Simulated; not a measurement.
# Bands by layer and vacuum level of trilayer ScCl, part 3 of 4

Aim: the bands that angle-resolved photoemission would see on trilayer ScCl, and the vacuum level.

DFT, PBEsol, plane-wave PAW, default files, scalar-relativistic.

So far, work function, upper face (eV): step 3 (relaxing the atoms) 4.54.

**4. Bands by layer**

This is the main run. States are solved along the surface zone's path and weighed by where they lie along the normal, since photoemission sees the top layers.

input.yaml reads:

```yaml
crystal:
  lattice:
    - [3.4030840191, 0.0, 0.0]
    - [-1.7015420095, 2.9471572117, 0.0]
    - [0.0, 0.0, 38.6080786666]
  atoms:
    - { symbol: Cl, position: [0.6666666667, 0.3333333333, 0.7957194661] }
    - { symbol: Sc, position: [0.3333333333, 0.6666666667, 0.7540775898] }
    - { symbol: Sc, position: [0.0, 0.0, 0.6891095824] }
    - { symbol: Cl, position: [0.6666666667, 0.3333333333, 0.6478108021] }
    - { symbol: Cl, position: [0.0, 0.0, 0.5737993187] }
    - { symbol: Sc, position: [0.6666666667, 0.3333333333, 0.5324564477] }
    - { symbol: Sc, position: [0.3333333333, 0.6666666667, 0.4675435523] }
    - { symbol: Cl, position: [0.0, 0.0, 0.4262006813] }
    - { symbol: Cl, position: [0.3333333333, 0.6666666667, 0.3521891979] }
    - { symbol: Sc, position: [0.0, 0.0, 0.3108904176] }
    - { symbol: Sc, position: [0.6666666667, 0.3333333333, 0.2459224102] }
    - { symbol: Cl, position: [0.3333333333, 0.6666666667, 0.2042805339] }
kpoints:
  mp_grid: { grid: [12, 12, 1] }
scf:
  occupations: { method: fermi_dirac, width: 0.02 }
  n_extra_bands: 15
hamiltonian:
  xc: pbesol
  pseudopotentials: { kind: paw }
output:
  forces: true
  write_potential: true
  volumetric_format: []
  efg: { contact_densities: true }
  dos:
    projected: true
    de: 0.05
    e_range: [-30, 12]
    method: { smearing: { sigma: 0.12, scheme: gaussian } }
  eigenstates:
    kpoints:
      - [0.33333333, 0.33333333, 0.0]
      - [0.3125, 0.3125, 0.0]
      - [0.29166667, 0.29166667, 0.0]
      - [0.27083333, 0.27083333, 0.0]
      - [0.25, 0.25, 0.0]
      - [0.22916667, 0.22916667, 0.0]
      # [... 30 more points ...]
      - [0.375, 0.25, 0.0]
      - [0.35416667, 0.29166667, 0.0]
    e_range: [-8.0, 6.0]
    unfold:
      supercell_matrix: [[1, 0, 0], [0, 1, 0], [0, 0, 1]]
      layers:
        axis: 3
        edges: [0.100676, 0.278406, 0.425873, 0.574127, 0.721593, 0.899323]
```

The run is started by

```bash
$ dft run input.yaml --threads 4 --pin off --max-ram 12288MiB --backend cpu --events-out ev --progress --plain --runs-dir out
```

Numbers of over 12 decimals in the logs are rounded to 6 here.

What it wrote:

```text
[...]
Crystal: 12 atoms, lattice volume = 387.217 Å³
Basis set: ecut = 420 eV, 7581 PW (Γ), exchange–correlation on 48×48×540 points (8 copies of the dense FFT grid, shifted against one another)
Bands: 69, of which v1, the nominal top of the filled ones, is band 54 counted from 1 (53 counted from 0)
Symmetry: 12 space group operations
[...]
k-points: 19 of 144
[...]
SCF iter   1: F=—  HF=-19050.185806 eV  |F-HF|=—  |Δ(HF+E_count)|=         —  Δρ=6.14e-3  dr2=3.85e0  ethr=1.77e-3  ⟨swp⟩=7.4  Hψ=5228  notcnv=0  defer=27
[...]
SCF iter  12: F=-19050.155179 eV  HF=-19050.155178 eV  |F-HF|=9.43e-8  |Δ(HF+E_count)|=   2.57e-7  Δρ=2.34e-6  dr2=2.49e-8  ethr=9.26e-11  ⟨swp⟩=19.0  Hψ=9399  notcnv=0
SCF 1 converged in 12 iterations: F = -19050.155179 eV  dr2 = 2.49e-8
[...]
NSCF: frozen V_eff on 38 k-points
WARN: The input density's exchange-correlation potential varies sharply where the density is thin. Do not read a vacuum level from v_tot or v_xc, or from such a field of the output density. On a cell that repeats whose density bears no net charge and no dipole along the vacuum's axis use v_es (v_loc + v_h of the components); under efield.dipole_correction with no amplitude use v_es + v_field, which holds any external [...]
SCF converged after 12 iterations
Free energy (F): -19050.155179 eV
[...]
Internal energy: -19050.106397 eV  (E = F + TS)
E sigma→0 (E₀):  -19050.130788 eV
Entropy (-TS):   -0.048781 eV (-4.065 meV/atom)
Fermi energy:    4.035749 eV
[...]
--- Forces (eV/Å), atoms counted from 1 ---
  atom   1  Cl     0.00000000    -0.00000000     0.07255405
  atom   2  Sc    -0.00000000    -0.00000000     0.05200307
  atom   3  Sc    -0.00000000     0.00000000     0.02634860
  atom   4  Cl    -0.00000000    -0.00000000    -0.00927765
  atom   5  Cl     0.00000000    -0.00000000     0.01271035
  atom   6  Sc     0.00000000    -0.00000000    -0.01458809
  atom   7  Sc    -0.00000000     0.00000000     0.01458809
  atom   8  Cl    -0.00000000     0.00000000    -0.01271035
  atom   9  Cl     0.00000000     0.00000000     0.00927765
  atom  10  Sc     0.00000000    -0.00000000    -0.02634860
  atom  11  Sc     0.00000000     0.00000000    -0.05200307
  atom  12  Cl    -0.00000000     0.00000000    -0.07255405
  max |Σ_I F_I| component: 1.27e-17 eV/Å
--- PAW observables at the nuclei: V_zz in 10²¹ V/m², potentials from the cell's mean, atoms counted from 1 ---
  atom   1  Cl V_zz =    +0.783502   η = 0.0000   by run symmetry: allowed
            electrostatic potential = -1771.470766 V   contact ρ = 24017.742075 e/Å³
  atom   2  Sc V_zz =    -1.828021   η = 0.0000   by run symmetry: allowed
            electrostatic potential = -2362.987005 V   contact ρ = 48427.211277 e/Å³
  atom   3  Sc V_zz =    -1.767233   η = 0.0000   by run symmetry: allowed
            electrostatic potential = -2363.004835 V   contact ρ = 48427.117344 e/Å³
  atom   4  Cl V_zz =    +0.754032   η = 0.0000   by run symmetry: allowed
            electrostatic potential = -1771.413299 V   contact ρ = 24017.941502 e/Å³
  atom   5  Cl V_zz =    +0.710979   η = 0.0000   by run symmetry: allowed
            electrostatic potential = -1771.420244 V   contact ρ = 24017.939518 e/Å³
  atom   6  Sc V_zz =    -1.786408   η = 0.0000   by run symmetry: allowed
            electrostatic potential = -2363.001667 V   contact ρ = 48427.172635 e/Å³
  atom   7  Sc V_zz =    -1.786408   η = 0.0000   by run symmetry: allowed
            electrostatic potential = -2363.001667 V   contact ρ = 48427.172635 e/Å³
  atom   8  Cl V_zz =    +0.710979   η = 0.0000   by run symmetry: allowed
            electrostatic potential = -1771.420244 V   contact ρ = 24017.939518 e/Å³
  atom   9  Cl V_zz =    +0.754032   η = 0.0000   by run symmetry: allowed
            electrostatic potential = -1771.413299 V   contact ρ = 24017.941502 e/Å³
  atom  10  Sc V_zz =    -1.767233   η = 0.0000   by run symmetry: allowed
            electrostatic potential = -2363.004835 V   contact ρ = 48427.117344 e/Å³
  atom  11  Sc V_zz =    -1.828021   η = 0.0000   by run symmetry: allowed
            electrostatic potential = -2362.987005 V   contact ρ = 48427.211277 e/Å³
  atom  12  Cl V_zz =    +0.783502   η = 0.0000   by run symmetry: allowed
            electrostatic potential = -1771.470766 V   contact ρ = 24017.742075 e/Å³
--- Band table (eV; the first three rows and the last of 19) ---
  k-point 0: bands = [... 50 lower, 2.3424, 4.0049, 4.1375, 4.2894, 5.5402, 5.5402, 5.5537, 5.5537, ... 11 higher]
  k-point 1: bands = [... 50 lower, 2.3905, 4.0393, 4.1309, 4.2352, 5.3632, 5.3782, 5.3904, 5.5626, ... 11 higher]
  k-point 2: bands = [... 50 lower, 2.4733, 4.0804, 4.0941, 4.1121, 4.9941, 5.0110, 5.0266, 5.6479, ... 11 higher]
  k-point 18: bands = [... 50 lower, 3.6580, 3.9942, 3.9942, 3.9971, 3.9971, 4.0010, 4.0013, 6.1854, ... 11 higher]
```

Wall time 16 s (4 threads of Intel Xeon Platinum 8375C at 2.90GHz (Ice Lake), shared host); peak memory 1.5 GiB; 62 s of CPU time.

This step gave:

```yaml
free_energy: -19050.1552 eV
energy_at_zero_smearing: -19050.1308 eV
smearing_term_ts: 0.04878 eV
fermi_energy: 4.036 eV
zero_of_energy: Fermi level
share_of_occupied_states_in_no_projected_shell: 0.0104 of the occupied states in the window
dos_at_the_fermi_level: 26.93 states/eV/cell
work_function_upper_face: 4.527 eV
work_function_lower_face: 4.527 eV
```

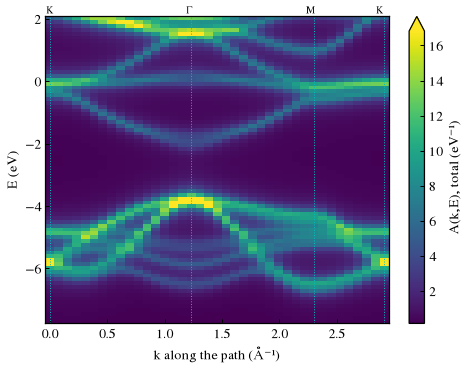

A(k,E), total over k along the path and E. Zero: Fermi level.

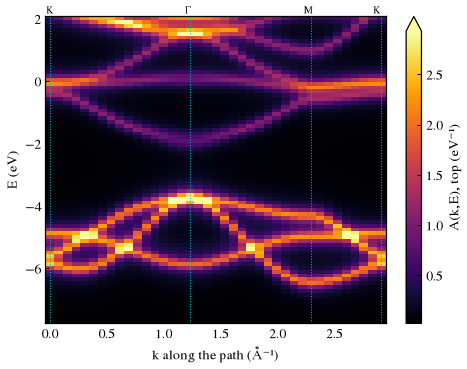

A(k,E), top over k along the path and E. Zero: Fermi level.

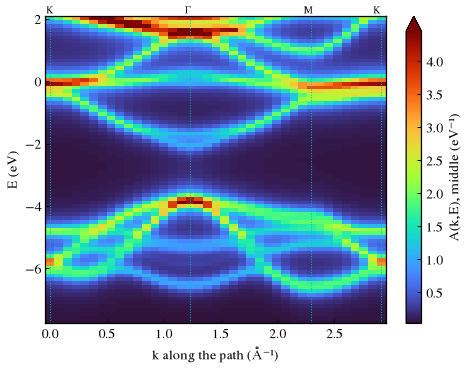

A(k,E), middle over k along the path and E. Zero: Fermi level.

Peaks of A(k,E) at the labelled points: for each region the eleven nearest the zero at most, each over 6 % of that point's highest, and the highest may be left out; weight and spread sum the levels within three half widths or 0.3 eV, so near peaks share levels. Peaks of the spectral function, the first 40 of 54 rows:

```tsv
point	weight on	E (eV)	A (1/eV)	weight near the peak	rms spread of levels (eV)
K	total	-5.8	18.45	12	0.163
K	total	-4.82	12.37	6	0.045
K	total	-0.36	8.654	9	0.16
K	total	-0.04	13.89	9	0.16
K	top	-5.84	2.632	1.999	0.147
K	top	-5.56	2.667	1.999	0.147
K	top	-4.88	2.252	1.001	0.019
K	top	-0.36	1.438	1.5	0.161
K	top	-0.04	2.313	1.5	0.161
K	middle	-5.78	3.796	2.272	0.144
K	middle	-4.8	2.345	1.071	0.018
K	middle	-0.36	2.832	2.958	0.16
K	middle	-0.04	4.571	2.958	0.16
Γ	total	-6.5	4.123	2	0.055
Γ	total	-5.86	4.873	2	0.011
Γ	total	-5.36	3.64	2	0.1
Γ	total	-3.8	22.17	12	0.063
Γ	total	-1.92	4.028	3	0.157
Γ	total	0.1	4.722	3	0.116
Γ	total	1.54	18.73	9	0.044
Γ	top	-5.86	1.951	0.909	0.011
Γ	top	-3.76	4.231	2	0.016
Γ	top	-1.92	0.788	0.509	0.137
Γ	top	0.1	0.878	0.505	0.1
Γ	top	1.54	3.108	1.48	0.041
Γ	middle	-6.52	1.014	0.514	0.054
Γ	middle	-5.22	0.931	0.55	0.1
Γ	middle	-3.84	4.55	2.451	0.059
Γ	middle	-2.06	1.075	0.876	0.191
Γ	middle	-1.7	1.149	0.876	0.191
Γ	middle	0	1.15	0.884	0.14
Γ	middle	0.24	1.372	0.884	0.14
Γ	middle	1.54	5.82	2.835	0.048
M	total	-6.48	9.921	6	0.101
M	total	-4.96	8.01	8	0.254
M	total	-4.78	8.165	8	0.254
M	total	-4.32	10.5	7	0.171
M	total	-0.54	7.795	9	0.195
M	total	-0.18	12.18	9	0.195
M	total	0.98	6.556	3	0.03
```

The DOS has structure finer than the step of the table below, so its rows give means over 2.5 eV, whole bins alone (the curve runs from -30.0 to 1.73 eV). Peaks (eV: height): total -27.98: 107, -16.48: 24.9, -4.78: 22.0, -0.07: 27.5; Cl 3p -6.17: 13.4, -4.78: 19.0; Sc 3d -0.07: 23.1, 1.62: 12.1; Sc 4s -16.77: 0.970, -5.28: 1.03, -1.48: 2.01, -0.07: 1.26; Sc 4p* -4.78: 0.290, -0.07: 1.95.

* holds the states left over by the projection beside any projected weight of its own. The DOS by E, zero at the Fermi level; means over each step; values in states/eV/cell:

```tsv
E (eV)	total	Cl 3p	Sc 3d	Sc 4s	Sc 4p*	Cl 3s	Sc 3p
-27.5	14.4	0.0578	0.0307	0.0343	0	0.0273	14.2
-25.0	0	0	0	0	0	0	0
-22.5	0	0	0	0	0	0	0
-20.0	0	0	0	0	0	0	0
-17.5	4.57	0.0199	0.174	0.232	0.0391	4.10	0
-15.0	0.233	7.2e-4	0.0119	0.00222	0.00175	0.216	0
-12.5	0	0	0	0	0	0	0
-10.0	0	0	0	0	0	0	0
-7.5	1.48	1.28	0.111	0.0711	0.0156	0.00340	0
-5.0	12.8	11.1	1.09	0.420	0.138	0.112	0
-2.5	0.927	0.266	0.160	0.418	0.0643	0.0189	0
0.0	6.75	0.335	5.36	0.598	0.428	0.0218	0
```

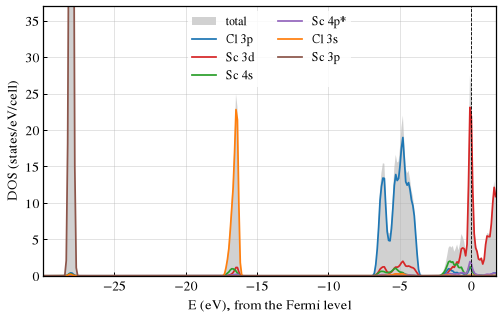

DOS against E. The peaks of deep states run off the scale.

Simulated valence spectra by photon energy, shown to 13 eV, since a deeper line would dwarf them at some energies; the 100 % can be that line's tail at the edge; this run's widths, added to any smearing of the DOS itself: Gaussian 0.6 eV, Lorentzian 0.05 eV. Table of intensity by binding energy, zero at the Fermi level; values in % of the maximum within 13 eV:

```tsv
binding energy (eV)	21.2 eV	60 eV	600 eV	1486.7 eV	5414.7 eV
-1	0.382	0.718	0.191	0.154	0.185
0	42.5	87.9	16.0	10.0	9.71
1	15.8	29.3	9.41	9.78	19.1
2	2.56	3.05	3.12	4.16	8.84
3	0.888	0.715	0.851	0.844	0.863
4	50.9	35.0	49.2	47.8	42.8
5	98.0	67.6	98.0	97.9	99.0
6	60.5	39.6	60.7	60.6	59.7
7	4.49	2.28	4.69	4.88	4.87
8	0.279	0.193	0.304	0.321	0.366
9	0.134	0.102	0.163	0.182	0.241
10	0.0809	0.0687	0.117	0.142	0.220
11	0.0548	0.0543	0.102	0.135	0.243
12	-	0.0499	0.105	0.152	0.313
```

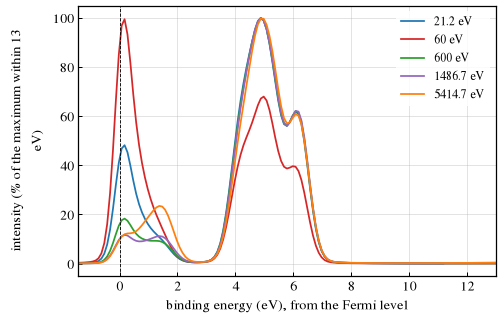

Intensity, plotted against binding energy.

Maxima picked by a test of local sharpness, so broad peaks and shoulders can be missing; peaks within 0.45 eV of a curve's cut are left out. Valence peaks, by row:

```tsv
photon energy (eV)	binding energy (eV)	height (% of the maximum within 13 eV)	main shell	its share (%)
21.2	6.1	61.94	Cl 3p	90.94
21.2	4.9	100	Cl 3p	90.26
21.2	0.15	48.43	Sc 3d	94.84
60	28	98.23	Sc 3p	97.67
60	16.5	50.83	Cl 3s	83.43
60	6	39.73	Cl 3p	69.21
60	4.95	68.05	Cl 3p	68.2
60	0.15	100	Sc 3d	98.32
600	28	918.7	Sc 3p	99.73
600	16.5	130.2	Cl 3s	98.1
600	6.1	62.29	Cl 3p	95
600	4.9	100	Cl 3p	93.87
600	0.15	18.37	Sc 3d	78.59
1487	28	1125	Sc 3p	99.7
1487	16.5	255.4	Cl 3s	98.91
1487	6.1	62.44	Cl 3p	94.32
1487	4.9	100	Cl 3p	92.46
1487	1.4	11.22	Sc 4s	45.85
1487	0.2	11.75	Sc 3d	54.81
5415	28	1281	Sc 3p	99.44
5415	16.5	710.3	Cl 3s	99.1
5415	6.1	60.96	Cl 3p	85.96
5415	4.9	100	Cl 3p	81.82
5415	1.4	23.54	Sc 4s	71.93
```

The planar mean, electrostatic potential oscillates, so the rows of the table below give means over windows of 2.14 Å about each position, cut where the curve ends. Its maxima inside the range that stand out by 2 % of the span (Å: eV): 8.7: -4.63, 10.7: 1.12, 12.9: -4.71, 15.0: 3.84, 17.2: -4.75, 19.3: 1.12, 21.4: -4.75, 23.6: 3.84, 25.7: -4.71, 27.9: 1.12, 29.9: -4.63. Its minima: 8.0: -8.36, 9.4: -12.3, 12.0: -12.3, 13.6: -8.46, 16.6: -8.42, 18.0: -12.3, 20.6: -12.3, 22.0: -8.42, 25.0: -8.46, 26.6: -12.3, 29.2: -12.3, 30.6: -8.36.

From the Fermi level. Table of planar mean, electrostatic potential by z; means over each step:

```tsv
z (Å)	planar mean, electrostatic potential (eV)
1.07	4.53
3.21	4.53
5.35	4.49
7.49	-2.74
9.63	-6.40
11.77	-6.16
13.91	-3.21
16.05	-2.82
18.19	-6.42
20.33	-6.17
22.47	-3.19
24.61	-2.85
26.75	-6.40
28.89	-6.17
31.03	-3.11
33.17	4.47
35.31	4.53
37.45	4.53
```

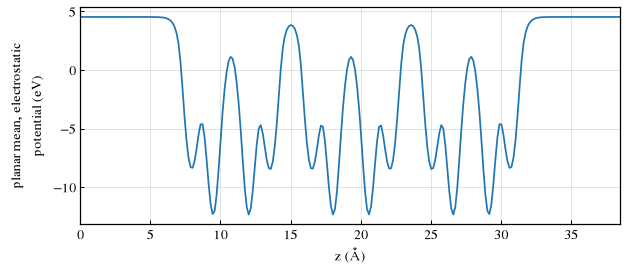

Planar mean, electrostatic potential against z.

The intensity has structure finer than the step of the table below, so its rows give means over 2.5 eV, whole bins alone (the curve runs from -30.0 to 1.43 eV). Peaks (eV: height): Cl K-beta -4.88: 99.9; Cl K-beta, E along x -4.38: 96.0; Cl K-beta, E along y -4.38: 96.0; Cl K-beta, E along z -4.97: 146; Cl L2,3 -16.48: 99.7.

Shapes are the site's partial DOS without matrix elements, which overweights lines from ligand s bands. The intensity by emission energy less the core level's binding energy, zero at the Fermi level; means over each step; values in % of the unpolarised maximum:

```tsv
emission energy less the core level's binding energy (eV)	Cl K-beta	Cl K-beta, E along x	Cl K-beta, E along y	Cl K-beta, E along z	Cl L2,3	Sc L-alpha
-27.5	0.458	0.432	0.432	0.510	0.177	0.361
-25.0	0.0890	0.0881	0.0881	0.0906	0.0146	0.0135
-22.5	0.0998	0.0994	0.0994	0.101	0.0287	0.0153
-20.0	0.135	0.135	0.135	0.136	0.0953	0.0291
-17.5	0.308	0.294	0.294	0.337	23.3	1.78
-15.0	0.342	0.331	0.331	0.364	3.89	0.495
-12.5	0.551	0.552	0.552	0.548	0.0655	0.0526
-10.0	1.38	1.40	1.40	1.35	0.0244	0.0888
-7.5	15.8	17.5	17.5	12.3	0.0426	1.69
-5.0	77.3	74.6	74.6	82.5	0.700	12.6
-2.5	10.2	11.4	11.4	7.60	0.125	3.37
0.0	3.04	2.72	2.72	3.44	0.0766	31.9
```

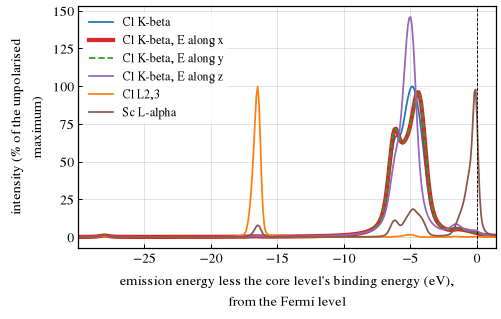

Intensity, plotted against emission energy less the core level's binding energy.

Sums over each group's atoms; left-over states aren't shared out by site. Site centres, by row:

```tsv
group	element	shell	occupied states	centre of occupied part (eV)	centre up to the window's top (eV)
layer 1	Cl	3s	1.87	-16.2	-16.14
layer 1	Cl	3p	5.386	-5.067	-4.992
layer 2	Sc	4s	0.7053	-5.059	-4.802
layer 2	Sc	3p	5.938	-28.03	-28.03
layer 2	Sc	3d	1.798	-2.557	-0.7919
layer 3	Sc	4s	0.7064	-5.104	-4.829
layer 3	Sc	3p	5.936	-28.02	-28.02
layer 3	Sc	3d	1.808	-2.579	-0.8092
middle	Sc	4s	1.412	-5.102	-4.831
middle	Sc	3p	11.87	-28.02	-28.02
middle	Sc	3d	3.608	-2.582	-0.8064
other layers	Cl	3s	9.346	-16.24	-16.18
other layers	Cl	3p	26.9	-5.139	-5.062
other layers	Sc	4s	1.412	-5.082	-4.816
other layers	Sc	3p	11.87	-28.02	-28.02
other layers	Sc	3d	3.606	-2.568	-0.8005
```

Recipe: projected DOS times atomic cross section and asymmetry factor (linear light, 54.7° from the polarisation), occupied states only, Fermi edge at 300 K, a Lorentzian width of 0.05 eV growing by 0 eV per eV of binding energy, and a resolution of 0.6 eV. Each atom is damped by exp[−depth/(λ cos θ)], θ = 30° from the normal, λ from the universal curve. Curves are cut 10 eV under the photon energy, above any shell that the free atom's threshold puts out of reach, or at the lower edge of the window: 11.2 eV at 21.2 eV, 30 eV at 60 eV, 30 eV at 600 eV, 30 eV at 1486.7 eV and 30 eV at 5414.7 eV. A star in tables and legends marks shells that hold the states left over by the projection (1.0 % of the filled ones), a stand-in for orbitals that the files don't project on. Matrix elements of the solid and inelastic losses aren't modelled, nor non-dipole terms, which matter above 3 keV.

How the area divides among the shells (%):

```tsv
shell	21.2 eV	60 eV	600 eV	1486.7 eV	5414.7 eV
Cl 3s	0.0	10.6	11.1	17.6	34.9
Cl 3p	74.1	26.8	19.5	15.4	9.7
Sc 4s	0.2	0.7	0.6	1.1	2.5
Sc 3p	0.0	20.2	66.6	65.1	52.7
Sc 3d	25.6	41.8	2.1	0.8	0.2
```

Cross sections used, in Mb an electron:

```tsv
shell	21.2 eV	60 eV	600 eV	1486.7 eV	5414.7 eV
Cl 3s	-	0.20	0.0077	0.0012	5.8e-5
Cl 3p	2.7	0.18	0.0047	3.8e-4	5.6e-6
Sc 4s	0.085	0.041	0.0012	2.0e-4	1.1e-5
Sc 3p	-	0.15	0.015	0.0015	2.8e-5
Sc 3d	3.1	1.0	0.0016	5.7e-5	2.6e-7
```

Regions along c: top from 27.9 to 34.7 Å, middle from 16.4 to 22.2 Å.

States with weight above 0.08 nearest the zero at K of the zone, within the window kept, -6.7 to 2.0 eV (levels that the program groups as degenerate share a row):

```tsv
E (eV)	weight, total	weight, top	weight, middle
-4.88	2.00	0.96	0.01
-4.81	1.00	0.00	0.42
-4.79	2.00	0.04	0.23
-4.77	1.00	0.00	0.41
-0.38	1.00	0.00	0.98
-0.38	2.00	0.50	0.00
-0.04	2.00	0.16	0.26
-0.04	2.00	0.02	1.72
-0.04	1.00	0.41	0.00
-0.03	1.00	0.41	0.00
```

States with weight above 0.08 nearest the zero at Γ of the zone, within the window kept, -6.7 to 2.0 eV (levels that the program groups as degenerate share a row):

```tsv
E (eV)	weight, total	weight, top	weight, middle
-1.69	1.00	0.13	0.45
-0.03	1.00	0.15	0.38
0.10	1.00	0.25	0.01
0.25	1.00	0.10	0.50
1.50	2.00	0.21	1.07
1.52	2.00	0.50	0.00
1.53	2.00	0.29	0.85
1.60	1.00	0.24	0.00
1.61	1.00	0.24	0.00
1.61	1.00	0.00	0.91
```

States with weight above 0.08 nearest the zero at M of the zone, within the window kept, -6.7 to 2.0 eV (levels that the program groups as degenerate share a row):

```tsv
E (eV)	weight, total	weight, top	weight, middle
-0.63	1.00	0.10	0.50
-0.58	1.00	0.24	0.03
-0.52	1.00	0.15	0.41
-0.28	1.00	0.09	0.42
-0.23	1.00	0.15	0.27
-0.17	1.00	0.35	0.14
-0.17	1.00	0.30	0.21
-0.12	1.00	0.07	0.35
-0.11	1.00	0.05	0.51
0.95	1.00	0.13	0.48
```

The largest force component on a free atom is 0.073 eV/Å. The relaxation held a dispersion term that this run leaves out, so the two needn't agree; the term doesn't enter the levels. At the Fermi level the DOS is 26.93 states/eV a cell, and on the broadened curves Sc 3d holds 85 % of the total there.

[end of part 3 of 4]

[Logs are printed without paths, hosts, clocks, repeated set-up lines and the standing remarks that a program may print on its own settings, such as how far it seeks lower states.]

[Hosts, paths, dates, database ids (printed as entryN), source tags and the programs' standing remarks are cut or masked in the printed files.]

[Maps of the electrostatic potential energy from the program leave out the sawtooth potential of an applied field or a dipole correction, so their vacuum need not be flat; work functions include it.]
